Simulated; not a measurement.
# IrS₂: crystal structure

IrS₂, orthorhombic, space group Pnma (No. 62), a = 19.715 Å, b = 3.576 Å and c = 5.603 Å. This is the relaxed structure, by PBEsol.

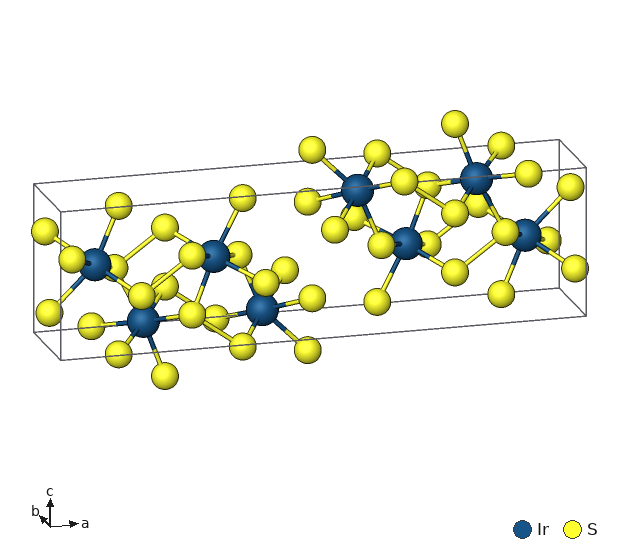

Thin lines mark the conventional cell. Atoms beyond the cell are drawn where they complete the neighbours of those inside.

Of the 8 Ir atoms in the cell, 4 have six S neighbours, 2.28–2.37 Å away, at the corners of a distorted octahedron. The other 4 have six S neighbours, 2.31–2.40 Å away. The bonds link all atoms into one three-dimensional net.

With 8 formula units in a cell of 395.0 Å³ the density is 8.62 g/cm³. Whether IrS₂ takes this structure at room conditions isn't tested here.

Cost of the run (cell relaxation, PBEsol, IrS2, 24 atoms, k-mesh 2×8×5, cutoff 420 eV): 3.9 min of wall time on 4 threads of Arm Neoverse V1, shared host.
